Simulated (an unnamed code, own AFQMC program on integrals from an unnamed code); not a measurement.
# AlGeH2 (doublet): AFQMC on the coupled-cluster ladder at scale of all distances = 1.123, cc-pVDZ, part 2 of 2

unnamed code, Gaussian basis, and an in-house AFQMC program on its integrals; all values are calculated; cc-pVDZ, frozen cores. The steps go on from the part before.

## 9. CCSDT(Q) on UHF

Input file in.yaml:

```yaml
crystal:
  periodic: [false, false, false]
  atoms:
    - {symbol: Ge, position_ang: [0.000000, 0.003726, 0.755812]}
    - {symbol: Al, position_ang: [0.000000, -0.082536, -1.883215]}
    - {symbol: H, position_ang: [0.000000, 1.521208, -0.453178]}
    - {symbol: H, position_ang: [0.000000, 0.419675, -3.604726]}
basis:
  gaussian: {orbitals: cc-pVDZ}
magnetization: {spin_polarized: true, initial_magnetization: 1}
correlation: {method: ccsdt_q, electrons: outside_noble_gas}
```

Started as:

```bash
$ dft run in.yaml --threads 1 --pin off --events-out ev --progress --plain --max-ram 1382MiB
```

The program printed, cut to the lines that bear on the results:

```text
Functional definition: HF
  name "HF"
  cite "Fock, Z. Phys. 61, 126 (1930) doi:10.1007/BF01340294"
  parent pbe
[...]
1068 factors; integrals over basis functions are off by at most 2.2e-7 eV
[...]
mean field -63085.18979211 eV, -2318.3379641825 hartree, gradient 7.9e-6 eV, S^2 0.886668; 10 other end points of the search recorded, 0 dependent functions left out
determinant -63085.18979211 eV, -2318.3379641825 hartree, with singles and doubles -63089.82967482 eV, -2318.5084767272 hartree
determinant -63083.42460188 eV, -2318.2730946380 hartree, with singles and doubles -63087.96426762 eV, -2318.4399242768 hartree
determinant -63083.24048214 eV, -2318.2663283623 hartree, with singles and doubles -63087.94471990 eV, -2318.4392059116 hartree
determinant -63083.09883740 eV, -2318.2611230143 hartree, with singles and doubles -63087.23291679 eV, -2318.4130476296 hartree
determinant -63082.33253972 eV, -2318.2329620940 hartree, with singles and doubles -63087.04790033 eV, -2318.4062484003 hartree
determinant -63082.26843424 eV, -2318.2306062611 hartree, with singles and doubles -63087.32215051 eV, -2318.4163269085 hartree
19 core orbitals not correlated: weight in the atoms' cores, before any rotation towards them, 1.000 or more for the frozen orbitals, at most 0.000 for the correlated occupied ones
reference -63085.18979211 eV, -2318.3379641825 hartree; 5, 4 occupied and 31, 32 virtual orbitals, 1068 factors
second order -3.58016176 eV of doubles, -0.00000000 eV of singles
cycle   1  -4.23548447 eV  change   -6.6e-1 eV  update   1.0e-1
[...]
cycle  21  -4.90388219 eV  change    4.6e-7 eV  update   6.1e-7
perturbative correction -0.01666210 eV, -0.0006123208 hartree
Total energy: -63090.11033639 eV, -2318.5187908498 hartree
```

Wall time 25 s (1 thread of Intel Xeon Platinum 8259CL at 2.50GHz (Skylake/Cascade Lake), shared host); peak memory 0.28 GiB.

From the report: ⟨S²⟩ of the determinant 0.887 (pure doublet: 0.75); correlation -4.9205 eV; T1 0.058; largest double amplitude 0.13.

## 10. Phaseless AFQMC, CISD trial on UHF

It reads the integrals that the CCSD(T) run on this determinant wrote.

Started as:

```bash
$ afqmc ham --method phaseless --trial cisd --walkers 60 --populations 1 --least-time 40 --time-step 0.005 --steps-per-block 50 --equilibration-blocks 28 --max-blocks 300 --target-error 0.00036 --factor-cut 1e-05 --start spin_pure --seed 5793 --release-times 0.24,0.51,0.99,1.62,2.4 --release-step 0.03 --release-every 4 --taylor-order 6
```

The program printed:

```text
orbitals 36  electrons 5 4  factors 270 of 596
reference energy -2318.33796258 Eh
CCSD correlation -0.17061984 Eh in 16 cycles, weight of the determinant in the CISD state 0.8163
energy of the start -2318.503215 Eh
 block  time / (1/Eh)  mean weight  energy / Eh
     1     0.250  0.9999  -2318.502760
     2     0.500  0.9986  -2318.504400
     3     0.750  1.0011  -2318.508830
     4     1.000  0.9994  -2318.511550
     5     1.250  0.9995  -2318.512537
     6     1.500  0.9996  -2318.513073
     7     1.750  0.9997  -2318.516388
     8     2.000  0.9982  -2318.517666
     9     2.250  1.0011  -2318.515549
    10     2.500  1.0009  -2318.517585
    17     4.250  0.9996  -2318.515720
    25     6.250  0.9997  -2318.515631
    33     8.250  0.9993  -2318.518523
    41    10.250  1.0011  -2318.516420
    49    12.250  1.0014  -2318.519258
    57    14.250  0.9999  -2318.522389
    65    16.250  0.9997  -2318.513447
    73    18.250  1.0000  -2318.515978
    81    20.250  1.0009  -2318.517913
    89    22.250  1.0002  -2318.520460
    97    24.250  1.0003  -2318.519883
   105    26.250  1.0003  -2318.520303
   113    28.250  1.0002  -2318.520124
   121    30.250  1.0001  -2318.510740
   129    32.250  1.0004  -2318.518727
   137    34.250  1.0002  -2318.521405
   145    36.250  1.0003  -2318.517001
   153    38.250  0.9979  -2318.513297
   161    40.250  1.0002  -2318.519783
   169    42.250  1.0010  -2318.511081
   177    44.250  0.9988  -2318.513429
   185    46.250  1.0012  -2318.513506
   193    48.250  1.0010  -2318.521353
   201    50.250  1.0017  -2318.516181
   209    52.250  0.9992  -2318.519858
   217    54.250  1.0010  -2318.522522
   225    56.250  1.0006  -2318.516856
   233    58.250  1.0008  -2318.517084
   241    60.250  0.9992  -2318.514502
   249    62.250  1.0007  -2318.530823
   257    64.250  1.0008  -2318.523834
   265    66.250  1.0004  -2318.520692
   273    68.250  0.9983  -2318.519390
   281    70.250  0.9999  -2318.515941
   289    72.250  1.0007  -2318.524102
   297    74.250  1.0001  -2318.520776
   305    76.250  0.9873  -2318.525018
   313    78.250  1.0000  -2318.521040
   321    80.250  0.9990  -2318.518515
blocks merged  error / Eh  count
     1  0.000239  300
     2  0.000304  150
     4  0.000383  75
     8  0.000447  37
    16  0.000475  18
    32  0.000385  9
released: time / (1/Eh)  energy / Eh  error  mean overlap
  0.24  -2318.518470  0.000492  1.0023
  0.51  -2318.518470  0.000429  1.0084
  0.99  -2318.518919  0.000358  1.0098
  1.62  -2318.518735  0.000424  1.0265
  2.40  -2318.518393  0.000483  1.0290
energy -2318.518560 +/- 0.000475 Eh
```

Energy -63090.1041 ± 0.0129 eV. Caveats: constraint bias not in the error.

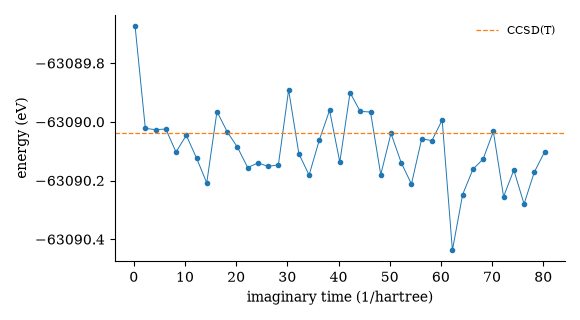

Block energies along the walk.

## 11. Phaseless AFQMC, single-determinant trial on UHF

It reads the integrals that the CCSD(T) run on this determinant wrote.

Started as:

```bash
$ afqmc ham --method phaseless --trial hf --walkers 120 --populations 1 --least-time 40 --time-step 0.005 --steps-per-block 20 --equilibration-blocks 112 --max-blocks 600 --target-error 0.00108 --factor-cut 1e-05 --start spin_pure --seed 4685 --taylor-order 6
```

The program printed:

```text
orbitals 36  electrons 5 4  factors 270 of 596
reference energy -2318.33796258 Eh
CCSD correlation -0.17061984 Eh in 16 cycles, weight of the determinant in the CISD state 0.8163
energy of the start -2318.340253 Eh
 block  time / (1/Eh)  mean weight  energy / Eh
     1     0.100  0.9997  -2318.361433
     2     0.200  1.0008  -2318.380532
     3     0.300  1.0019  -2318.394718
     4     0.400  1.0009  -2318.408411
     5     0.500  0.9994  -2318.419515
     6     0.600  1.0006  -2318.426961
     7     0.700  1.0010  -2318.435832
     8     0.800  1.0011  -2318.442356
     9     0.900  1.0015  -2318.447399
    10     1.000  1.0002  -2318.451690
    18     1.800  1.0002  -2318.495256
    35     3.500  0.9994  -2318.513173
    52     5.200  0.9997  -2318.501513
    69     6.900  0.9999  -2318.507107
    86     8.600  1.0000  -2318.500156
   103    10.300  0.9985  -2318.524319
   120    12.000  1.0001  -2318.523643
   137    13.700  0.9994  -2318.533338
   154    15.400  0.9996  -2318.517773
   171    17.100  0.9912  -2318.517265
   188    18.800  1.0010  -2318.541792
   205    20.500  1.0014  -2318.519884
   222    22.200  1.0002  -2318.515642
   239    23.900  1.0006  -2318.519000
   256    25.600  0.9996  -2318.516962
   273    27.300  1.0005  -2318.527567
   290    29.000  1.0006  -2318.528655
   307    30.700  1.0008  -2318.501585
   324    32.400  0.9995  -2318.505037
   341    34.100  0.9994  -2318.511662
   358    35.800  1.0012  -2318.505229
   375    37.500  1.0001  -2318.497095
   392    39.200  1.0001  -2318.517756
   409    40.900  0.9997  -2318.497162
   426    42.600  1.0025  -2318.522717
   443    44.300  0.9998  -2318.512084
   460    46.000  0.9993  -2318.526298
   477    47.700  0.9990  -2318.517822
   494    49.400  0.9996  -2318.509505
   511    51.100  1.0011  -2318.519709
   528    52.800  0.9996  -2318.498797
   545    54.500  1.0005  -2318.543088
   562    56.200  0.9995  -2318.529396
   579    57.900  0.9990  -2318.522853
   596    59.600  1.0002  -2318.503597
   613    61.300  1.0003  -2318.501229
   630    63.000  1.0004  -2318.515662
   647    64.700  0.9993  -2318.521861
   664    66.400  1.0008  -2318.505270
   681    68.100  0.9991  -2318.525957
   698    69.800  1.0012  -2318.523343
blocks merged  error / Eh  count
     1  0.000525  600
     2  0.000704  300
     4  0.000927  150
     8  0.001196  75
    16  0.001492  37
    32  0.001688  18
    64  0.001544  9
energy -2318.517829 +/- 0.001688 Eh
```

Energy -63090.0842 ± 0.0459 eV. Caveats: constraint bias not in the error; error above the target.

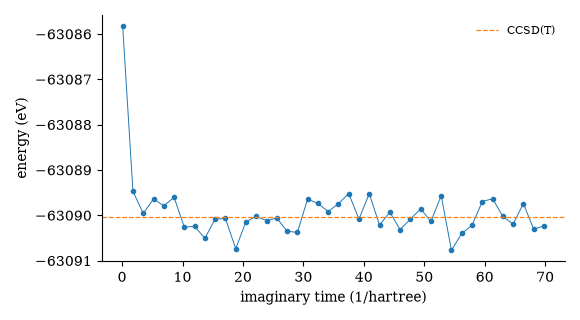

Block energies along the walk.

## 12. Free-projection AFQMC, CISD trial on UHF

It reads the integrals that the CCSD(T) run on this determinant wrote.

Started as:

```bash
$ afqmc ham --method free --trial cisd --walkers 60 --time-step 0.03 --max-blocks 80 --target-error 0.00036 --factor-cut 1e-05 --seed 1661 --times 0,0.3,0.6,1.2,1.8,2.4,3.6,4.8,6 --taylor-order 8
```

The program printed:

```text
orbitals 36  electrons 5 4  factors 270 of 596
reference energy -2318.33796258 Eh
CCSD correlation -0.17061984 Eh in 16 cycles, weight of the determinant in the CISD state 0.8163
repeat  energy at the last time / Eh  error
    10  -2318.519102  0.001168
    20  -2318.519319  0.001075
    30  -2318.519208  0.000832
    40  -2318.519187  0.000755
    50  -2318.519066  0.000722
    60  -2318.519493  0.000696
    70  -2318.519574  0.000623
    80  -2318.518841  0.000803
time / (1/Eh)  energy / Eh  error  mean overlap
  0.00  -2318.508426  0.000134  1.2234
  0.30  -2318.511637  0.000184  1.2249
  0.60  -2318.513602  0.000236  1.2345
  1.20  -2318.515771  0.000241  1.2416
  1.80  -2318.516862  0.000303  1.2460
  2.40  -2318.517699  0.000342  1.2561
  3.60  -2318.518498  0.000426  1.2603
  4.80  -2318.518776  0.000598  1.2584
  6.00  -2318.518841  0.000803  1.2338
energy -2318.518841 +/- 0.000803 Eh
```

Energy -63090.1117 ± 0.0218 eV. Caveats: remainder of the start not in the error; start is not spin pure; error above the target.

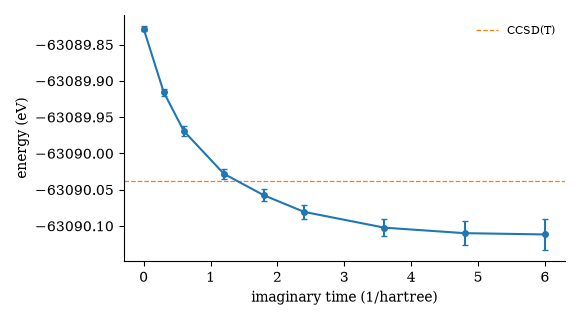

Energy against projection time, with error bars.

## 13. All levels side by side

On the UHF determinant, counted from CCSDT(Q) (a yardstick, not exact):

| level | energy (eV) | from CCSDT(Q) (kJ/mol) | statistical error (kJ/mol) |
| --- | --- | --- | --- |
| HF | -63085.1897 | +474.8 |  |
| MP2 | -63088.7699 | +129.3 |  |
| CCSD | -63089.8326 | +26.8 |  |
| CCSD(T) | -63090.0378 | +7.0 |  |
| CCSDT(Q) | -63090.1103 | 0.0 |  |
| Phaseless AFQMC, CISD trial, step 0.005, 60 walkers | -63090.1041 | +0.6 | 1.2 |
| Phaseless AFQMC, single-determinant trial, step 0.005, 120 walkers | -63090.0842 | +2.5 | 4.4 |
| Free-projection AFQMC, CISD trial, step 0.03, 60 walkers | -63090.1117 | -0.1 | 2.1 |

The functionals' totals stand on their own zeros and serve differences with other points: PBE -63132.415 eV; r2SCAN -63143.484 eV; PBE0 -63134.331 eV; B3LYP -63146.582 eV; wB97M-V -63140.745 eV; B2PLYP -63129.821 eV.

## 14. What came out

The summary covers parts 1 to 2.

| quantity | value |
| --- | --- |
| CCSD(T) on UHF from CCSDT(Q) | +7.0 kJ/mol |
| Phaseless AFQMC, CISD trial on UHF from CCSDT(Q) | +0.6 ± 1.2 kJ/mol |
| Phaseless AFQMC, single-determinant trial on UHF from CCSDT(Q) | +2.5 ± 4.4 kJ/mol |
| Free-projection AFQMC, CISD trial on UHF from CCSDT(Q) | -0.1 ± 2.1 kJ/mol |

In words: On UHF the phaseless walk with the CISD trial lies +0.6 kJ/mol from CCSDT(Q), within three error bars. Free projection has no constraint; at the last time it gives -0.1 ± 2.1 kJ/mol, and from a start that isn't spin pure other spins can mix in. Error bars are statistical and leave out the constraint, the time step and what remains of the start.
